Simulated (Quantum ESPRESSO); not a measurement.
# BN (P6_3/mmc): modes at Γ and the response to a field, part 2 of 4

Aim: the zone-centre modes of BN (P6_3/mmc).

Quantum ESPRESSO 7.5; DFT PBEsol, scalar-relativistic, plane waves, PseudoDojo norm-conserving pseudopotentials.

So far. Step 2 (A probe with smearing): A gap of 4.3 eV opens on this mesh, so the crystal is taken as an insulator; the start stands at 2.5 GPa. Step 4 (Ground state): The cell stands at 6.7e-4 GPa, close enough for phonons. The relaxed cell has a = 2.506, c = 7.008 Å (conventional setting).

The database entry behind the starting cell differs from later determinations by our own check (about 0.3 % short, minor phase), so it need not match the best structure at ambient conditions.

### Step 5. Zone-centre response

At q = 0 one unit cell holds all displacements; symmetry groups them into irreducible representations that are solved one by one. The response to a field gives ε∞ and the Born charges, which polar modes need.

Input file ph.in:

```
phonons
&inputph
   prefix = 'x'
   outdir = './tmp'
   fildyn = 'g.dyn'
   tr2_ph = 1.0d-18
   epsil = .true.
/
0.000000000000 0.000000000000 0.000000000000
```

The run is started by

```console
OMP_NUM_THREADS=1 mpirun -n 4 ph.x -nk 4 -in ph.in > ph.out
```

The log of the run:

```text
[banners, grids, parts of the stress and lines that vanish by symmetry left out]
[banner, memory and clock lines left out]
Program PHONON v.7.5

     ./tmp/x.save/

     IMPORTANT: XC functional enforced from input :
     Exchange-correlation= PBESOL
                           (   1   4  10   8   0   0   0)
     Any further DFT definition will be discarded
     Please, verify this is what you really want

     G-vector sticks info

     Reading collected, re-writing distributed wavefunctions in ./tmp/

     Number and degeneracy of irreps per q-point
       N         xq(1)         xq(2)         xq(3)   N irreps
       1   0.000000000   0.000000000   0.000000000       8
        1   1   2   2   1   1   2   2

     Calculation of q =    0.0000000   0.0000000   0.0000000

     phonons

     bravais-lattice index     =            4
     lattice parameter (alat)  =       4.7351  a.u.
     unit-cell volume          =     257.1640 (a.u.)^3
     number of atoms/cell      =            4
     number of atomic types    =            2
     kinetic-energy cut-off    =      92.0000  Ry
     charge density cut-off    =     368.0000  Ry
     convergence threshold     =      1.0E-18
     beta                      =       0.7000
     number of iterations used =            4
     Exchange-correlation= PBESOL
                           (   1   4  10   8   0   0   0)

     celldm(1)=    4.73509  celldm(2)=    0.00000  celldm(3)=    2.79702
     celldm(4)=    0.00000  celldm(5)=    0.00000  celldm(6)=    0.00000

     crystal axes: (cart. coord. in units of alat)
               a(1) = (  1.0000  0.0000  0.0000 )
               a(2) = ( -0.5000  0.8660  0.0000 )
               a(3) = (  0.0000  0.0000  2.7970 )

     reciprocal axes: (cart. coord. in units 2 pi/alat)
               b(1) = (  1.0000  0.5774 -0.0000 )
               b(2) = (  0.0000  1.1547  0.0000 )
               b(3) = (  0.0000 -0.0000  0.3575 )

     Atoms inside the unit cell:

     Cartesian axes

     site n.  atom      mass           positions (alat units)
        1  B      10.8100   tau(    1) = (   -0.00000    0.57735    0.69926  )
        2  B      10.8100   tau(    2) = (    0.50000    0.28868    2.09777  )
        3  N      14.0070   tau(    3) = (   -0.00000    0.57735    2.09777  )
        4  N      14.0070   tau(    4) = (    0.50000    0.28868    0.69926  )

     Computing dynamical matrix for
                    q = (   0.0000000   0.0000000   0.0000000 )

     25 Sym.Ops. (with q -> -q+G )

     G cutoff =  208.9989  (  30699 G-vectors)     FFT grid: ( 30, 30, 90)
     number of k points=    57
                       cart. coord. in units 2pi/alat
        k(    1) = (   0.0000000   0.0000000   0.0000000), wk =   0.0034722
        k(    2) = (   0.0000000   0.0000000   0.0893808), wk =   0.0069444
        k(    3) = (   0.0000000   0.0000000  -0.1787616), wk =   0.0034722
        [... further k-points left out ...]

     PseudoPot. # 1 for B  read from file:
     ./pseudo/B.upf
     Pseudo is Norm-conserving + core correction, Zval =  3.0
     Using radial grid of 1534 points,  4 beta functions with:
                l(1) =   0
                l(2) =   0
                l(3) =   1
                l(4) =   1

     PseudoPot. # 2 for N  read from file:
     ./pseudo/N.upf
     Pseudo is Norm-conserving + core correction, Zval =  5.0
     Using radial grid of 1058 points,  4 beta functions with:
                l(1) =   0
                l(2) =   0
                l(3) =   1
                l(4) =   1

     Mode symmetry, D_6h(6/mmm) point group:

     Electric field:
     Dielectric constant
     Born effective charges as d Force / d E

     Atomic displacements:
     There are    8 irreducible representations

     Representation     1      1 modes -  To be done

     Representation     2      1 modes -  To be done

     Representation     3      2 modes -  To be done

     Representation     4      2 modes -  To be done

     Representation     5      1 modes -  To be done

     Representation     6      1 modes -  To be done

     Representation     7      2 modes -  To be done

     Representation     8      2 modes -  To be done

     Alpha used in Ewald sum =   2.8000

     Electric Fields Calculation

      iter #   1   av.it.:   6.7
      thresh= 1.000E-02 alpha_mix =  0.700 |ddv_scf|^2 =  5.385E-07

      iter #   2   av.it.:  10.8
      thresh= 7.338E-05 alpha_mix =  0.700 |ddv_scf|^2 =  3.638E-08

      iter #   3   av.it.:   9.8
      thresh= 1.907E-05 alpha_mix =  0.700 |ddv_scf|^2 =  1.838E-09

      iter #   4   av.it.:  10.3
      thresh= 4.287E-06 alpha_mix =  0.700 |ddv_scf|^2 =  9.403E-12

      iter #   5   av.it.:  10.8
      thresh= 3.066E-07 alpha_mix =  0.700 |ddv_scf|^2 =  1.849E-13

      iter #   6   av.it.:  11.1
      thresh= 4.300E-08 alpha_mix =  0.700 |ddv_scf|^2 =  2.427E-15

      iter #   7   av.it.:  10.9
      thresh= 4.927E-09 alpha_mix =  0.700 |ddv_scf|^2 =  2.618E-17

      iter #   8   av.it.:  11.6
      thresh= 5.117E-10 alpha_mix =  0.700 |ddv_scf|^2 =  8.900E-19

     End of electric fields calculation

          Dielectric constant in cartesian axis

          (       4.581634607      -0.000000000       0.000000000 )
          (      -0.000000000       4.581634607       0.000000000 )
          (       0.000000000       0.000000000       2.501904229 )

          Effective charges (d Force / dE) in cartesian axis without acoustic sum rule applied (asr)

           atom    1  B     Mean Z*:        2.01986
      Ex  (        2.69951       -0.00000        0.00000 )
      Ey  (       -0.00000        2.69951        0.00000 )
      Ez  (        0.00000       -0.00000        0.66055 )
           atom    2  B     Mean Z*:        2.01986
      Ex  (        2.69951       -0.00000        0.00000 )
      Ey  (       -0.00000        2.69951        0.00000 )
      Ez  (        0.00000       -0.00000        0.66055 )
           atom    3  N     Mean Z*:       -2.01978
      Ex  (       -2.69945        0.00000       -0.00000 )
      Ey  (       -0.00000       -2.69945       -0.00000 )
      Ez  (        0.00000       -0.00000       -0.66044 )
           atom    4  N     Mean Z*:       -2.01978
      Ex  (       -2.69945        0.00000        0.00000 )
      Ey  (        0.00000       -2.69945        0.00000 )
      Ez  (       -0.00000        0.00000       -0.66044 )

          Effective charges Sum: Mean:        0.00015
              0.00012       -0.00000        0.00000
              0.00000        0.00012       -0.00000
              0.00000        0.00000        0.00023

          Effective charges (d Force / dE) in cartesian axis with asr applied:
           atom    1  B     Mean Z*:        2.01982
      E*x (        2.69948       -0.00000        0.00000 )
      E*y (       -0.00000        2.69948        0.00000 )
      E*z (        0.00000        0.00000        0.66050 )
           atom    2  B     Mean Z*:        2.01982
      E*x (        2.69948       -0.00000        0.00000 )
      E*y (       -0.00000        2.69948        0.00000 )
      E*z (        0.00000        0.00000        0.66050 )
           atom    3  N     Mean Z*:       -2.01982
      E*x (       -2.69948        0.00000       -0.00000 )
      E*y (       -0.00000       -2.69948       -0.00000 )
      E*z (        0.00000       -0.00000       -0.66050 )
           atom    4  N     Mean Z*:       -2.01982
      E*x (       -2.69948        0.00000        0.00000 )
      E*y (        0.00000       -2.69948        0.00000 )
      E*z (       -0.00000        0.00000       -0.66050 )

     Representation #   1 mode #   1

     Self-consistent Calculation

      iter #   1   av.it.:   6.2
      thresh= 1.000E-02 alpha_mix =  0.700 |ddv_scf|^2 =  2.108E-05

      iter #   2   av.it.:   9.8
      thresh= 4.591E-04 alpha_mix =  0.700 |ddv_scf|^2 =  2.503E-05

      iter #   3   av.it.:   9.0
      thresh= 5.003E-04 alpha_mix =  0.700 |ddv_scf|^2 =  6.305E-10

      iter #   4   av.it.:   9.5
      thresh= 2.511E-06 alpha_mix =  0.700 |ddv_scf|^2 =  1.946E-11

      iter #   5   av.it.:   9.6
      thresh= 4.411E-07 alpha_mix =  0.700 |ddv_scf|^2 =  1.008E-13

      iter #   6   av.it.:   9.5
      thresh= 3.175E-08 alpha_mix =  0.700 |ddv_scf|^2 =  4.335E-15

[...]
End of self-consistent calculation

     Convergence has been achieved

     Representation #   2 mode #   2

     Self-consistent Calculation

[...]
End of self-consistent calculation

     Convergence has been achieved

     Representation #   3 modes #   3   4

     Self-consistent Calculation

[...]
End of self-consistent calculation

     Convergence has been achieved

     Representation #   4 modes #   5   6

     Self-consistent Calculation

[...]
End of self-consistent calculation

     Convergence has been achieved

     Representation #   5 mode #   7

     Self-consistent Calculation

[...]
End of self-consistent calculation

     Convergence has been achieved

     Representation #   6 mode #   8

     Self-consistent Calculation

[...]
End of self-consistent calculation

     Convergence has been achieved

     Representation #   7 modes #   9  10

     Self-consistent Calculation

[...]
End of self-consistent calculation

     Convergence has been achieved

     Representation #   8 modes #  11  12

     Self-consistent Calculation

      iter #   1   av.it.:   5.7
      thresh= 1.000E-02 alpha_mix =  0.700 |ddv_scf|^2 =  9.764E-09

      iter #   2   av.it.:  11.6
      thresh= 9.882E-06 alpha_mix =  0.700 |ddv_scf|^2 =  1.224E-10

      iter #   3   av.it.:  11.3
      thresh= 1.106E-06 alpha_mix =  0.700 |ddv_scf|^2 =  4.984E-12

      iter #   4   av.it.:  11.3
      thresh= 2.233E-07 alpha_mix =  0.700 |ddv_scf|^2 =  9.437E-14

      iter #   5   av.it.:  11.0
      thresh= 3.072E-08 alpha_mix =  0.700 |ddv_scf|^2 =  2.523E-16

      iter #   6   av.it.:  11.6
      thresh= 1.588E-09 alpha_mix =  0.700 |ddv_scf|^2 =  1.162E-18

      iter #   7   av.it.:  11.1
      thresh= 1.078E-10 alpha_mix =  0.700 |ddv_scf|^2 =  8.287E-20

     End of self-consistent calculation

     Convergence has been achieved

     Number of q in the star =    1
     List of q in the star:
          1   0.000000000   0.000000000   0.000000000

          Dielectric constant in cartesian axis

          (       4.581634607      -0.000000000       0.000000000 )
          (      -0.000000000       4.581634607       0.000000000 )
          (       0.000000000       0.000000000       2.501904229 )

          Effective charges (d Force / dE) in cartesian axis without acoustic sum rule applied (asr)

           atom    1  B     Mean Z*:        2.01986
      Ex  (        2.69951       -0.00000        0.00000 )
      Ey  (       -0.00000        2.69951        0.00000 )
      Ez  (        0.00000       -0.00000        0.66055 )
           atom    2  B     Mean Z*:        2.01986
      Ex  (        2.69951       -0.00000        0.00000 )
      Ey  (       -0.00000        2.69951        0.00000 )
      Ez  (        0.00000       -0.00000        0.66055 )
           atom    3  N     Mean Z*:       -2.01978
      Ex  (       -2.69945        0.00000       -0.00000 )
      Ey  (       -0.00000       -2.69945       -0.00000 )
      Ez  (        0.00000       -0.00000       -0.66044 )
           atom    4  N     Mean Z*:       -2.01978
      Ex  (       -2.69945        0.00000        0.00000 )
      Ey  (        0.00000       -2.69945        0.00000 )
      Ez  (       -0.00000        0.00000       -0.66044 )

          Effective charges Sum: Mean:        0.00015
              0.00012       -0.00000        0.00000
              0.00000        0.00012       -0.00000
              0.00000        0.00000        0.00023

          Effective charges (d Force / dE) in cartesian axis with asr applied:
           atom    1  B     Mean Z*:        2.01982
      E*x (        2.69948       -0.00000        0.00000 )
      E*y (       -0.00000        2.69948        0.00000 )
      E*z (        0.00000        0.00000        0.66050 )
           atom    2  B     Mean Z*:        2.01982
      E*x (        2.69948       -0.00000        0.00000 )
      E*y (       -0.00000        2.69948        0.00000 )
      E*z (        0.00000        0.00000        0.66050 )
           atom    3  N     Mean Z*:       -2.01982
      E*x (       -2.69948        0.00000       -0.00000 )
      E*y (       -0.00000       -2.69948       -0.00000 )
      E*z (        0.00000       -0.00000       -0.66050 )
           atom    4  N     Mean Z*:       -2.01982
      E*x (       -2.69948        0.00000        0.00000 )
      E*y (        0.00000       -2.69948        0.00000 )
      E*z (       -0.00000        0.00000       -0.66050 )

     Diagonalizing the dynamical matrix

     q = (    0.000000000   0.000000000   0.000000000 )

 **************************************************************************
     freq (    1) =      -0.090771 [THz] =      -3.027789 [cm-1]
     freq (    2) =      -0.010420 [THz] =      -0.347570 [cm-1]
     freq (    3) =      -0.010420 [THz] =      -0.347570 [cm-1]
     freq (    4) =       1.024459 [THz] =      34.172286 [cm-1]
     freq (    5) =       1.024459 [THz] =      34.172286 [cm-1]
     freq (    6) =       1.972682 [THz] =      65.801576 [cm-1]
     freq (    7) =      22.744715 [THz] =     758.682041 [cm-1]
     freq (    8) =      23.970094 [THz] =     799.556277 [cm-1]
     freq (    9) =      40.942222 [THz] =    1365.685515 [cm-1]
     freq (   10) =      40.942222 [THz] =    1365.685515 [cm-1]
     freq (   11) =      40.946604 [THz] =    1365.831682 [cm-1]
     freq (   12) =      40.946604 [THz] =    1365.831682 [cm-1]
 **************************************************************************

     Mode symmetry, D_6h(6/mmm) point group:

     freq (   1-   1) =         -3.0  [cm-1]   --> A_2u            I
     freq (   2-   3) =         -0.3  [cm-1]   --> E_1u            I
     freq (   4-   5) =         34.2  [cm-1]   --> E_2g            R
     freq (   6-   6) =         65.8  [cm-1]   --> B_1g
     freq (   7-   7) =        758.7  [cm-1]   --> A_2u            I
     freq (   8-   8) =        799.6  [cm-1]   --> B_1g
     freq (   9-  10) =       1365.7  [cm-1]   --> E_2g            R
     freq (  11-  12) =       1365.8  [cm-1]   --> E_1u            I
```

It took 2.6 min on 4 MPI ranks of AMD EPYC 7B13 (Zen 3), shared host.

Read from the output:

- miss of the charge sum rule: 2.20e-4 e
- largest acoustic frequency at the zone centre before the sum rule: -3.03 cm⁻¹
- highest optical zone-centre mode (no LO-TO term): 1366 cm⁻¹
- lowest optical zone-centre mode: 34.17 cm⁻¹
- mean high-frequency dielectric constant: 3.888
- largest Born charge in size (third of the trace): 2.020 e

Born charge (rows field, columns displacement), before the sum rule (e), principal values of the symmetric part by kind of site:

| atom | atoms with these values | low | middle | high | mean |
| --- | --- | --- | --- | --- | --- |
| B1 | 2 | 0.66 | 2.70 | 2.70 | 2.02 |
| N3 | 2 | -2.70 | -2.70 | -0.66 | -2.02 |

In full for N3:

```
-2.70  0.00  0.00
 0.00 -2.70  0.00
 0.00  0.00 -0.66
```

High-frequency dielectric tensor:

```
4.58 0.00 0.00
0.00 4.58 0.00
0.00 0.00 2.50
```

The acoustic modes at Γ come out as far as 3.0 cm⁻¹ from zero, where they should vanish, a small numerical error; the Born charges miss their sum rule by 2.2e-4 e, which is good.

### Step 6. Zone-centre analysis

A rigid shift of the crystal must cost nothing, but grids and finite bases break this; the acoustic sum rule is imposed before the matrix is diagonalised again. With Born charges the intensities follow, and the static dielectric tensor.

Input file dynmat.in:

```
&input
   fildyn = 'g.dyn'
   asr = 'crystal'
   fileig = 'dynmat.eig'
   lperm = .true.
/
```

The run is started by

```console
dynmat.x -in dynmat.in > dynmat.out
```

The log of the run:

```text
[banner, memory and clock lines left out]
Program DYNMAT v.7.5

     Reading Dynamical Matrix from file g.dyn
     ...Force constants read
     ...epsilon and Z* read
     Acoustic Sum Rule: || Z*(ASR) - Z*(orig)|| =    1.404787E-04
     Acoustic Sum Rule: ||dyn(ASR) - dyn(orig)||=    9.531132E-06
     A direction for q was not specified:TO-LO splitting will be absent

     Polarizability (A^3 units)
     multiply by 0.509477 for Clausius-Mossotti correction
        10.861379   -0.000000    0.000000
        -0.000000   10.861379    0.000000
         0.000000    0.000000    4.554555

     IR activities are in (D/A)^2/amu units

# mode   [cm-1]    [THz]      IR
    1     -0.00   -0.0000    0.0000
    2      0.00    0.0000    0.0000
    3      0.00    0.0000    0.0000
    4     34.17    1.0245    0.0000
    5     34.17    1.0245    0.0000
    6     65.80    1.9727    0.0000
    7    758.68   22.7447    3.2993
    8    799.56   23.9701    0.0000
    9   1365.69   40.9422    0.0000
   10   1365.69   40.9422    0.0000
   11   1365.83   40.9466   55.1108
   12   1365.83   40.9466   55.1108

Electronic dielectric permittivity tensor (relative, adimensional)
         4.581635   -0.000000    0.000000
        -0.000000    4.581635    0.000000
         0.000000    0.000000    2.501904

 ... with zone-center polar mode contributions
         6.235050   -0.000000   -0.000000
        -0.000000    6.235050    0.000000
        -0.000000    0.000000    2.822708

[end of the log left out, with the tail of the file of modes that dynmat.x writes under the same name]
```

Run time: 0.66 s. Hardware: 1 thread.

Read from the output:

```yaml
mean_static_dielectric_constant: 5.098
```

Unit eigenvectors of the mass-weighted matrix after the sum rule; no LO-TO term. The modes at Γ (shares of kinetic energy by element, %):

| mode | frequency (cm⁻¹) | B % | N % |
| --- | --- | --- | --- |
| 1 | 0.0 | 44 | 56 |
| 2 | 0.0 | 44 | 56 |
| 3 | 0.0 | 44 | 56 |
| 4 | 34.2 | 44 | 56 |
| 5 | 34.2 | 44 | 56 |
| 6 | 65.8 | 44 | 56 |
| 7 | 758.7 | 56 | 44 |
| 8 | 799.6 | 56 | 44 |
| 9 | 1365.7 | 56 | 44 |
| 10 | 1365.7 | 56 | 44 |
| 11 | 1365.8 | 56 | 44 |
| 12 | 1365.8 | 56 | 44 |

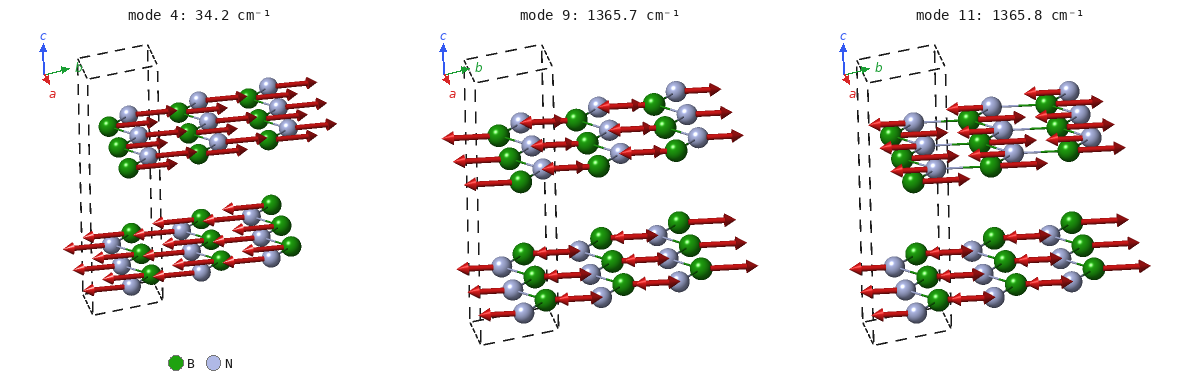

Displacement patterns of modes 4, 9 and 11 at Γ; arrows are exaggerated. 3×3×1 cells are drawn.

Degenerate modes summed, no LO-TO term. Infrared lines, with heights relative to the strongest:

| position (cm⁻¹) | lines merged | IR intensity, relative |
| --- | --- | --- |
| 34 | 2 | 0.0 |
| 66 | 1 | 0.0 |
| 759 | 1 | 3.0 |
| 800 | 1 | 0.0 |
| 1366 | 4 | 100 |

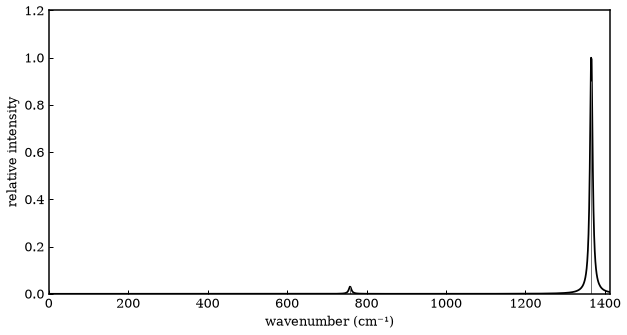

The infrared spectrum, broadened with Lorentzians of width 8 cm⁻¹; bars mark the lines.

Static dielectric tensor (ions relaxed, fixed cell):

```
6.24 0.00 0.00
0.00 6.24 0.00
0.00 0.00 2.82
```

The rule moves no optical mode by more than 0.1 cm⁻¹.

[end of part 2 of 4]

[Host names and launcher messages were left out of these logs when they were recorded.]

[Logs are printed without paths, hosts, clocks, repeated set-up lines and the standing remarks that a program may print on its own settings, such as how far it seeks lower states.]

[Hosts, paths, dates, database ids (printed as entryN), source tags and the programs' standing remarks are cut or masked in the printed files.]
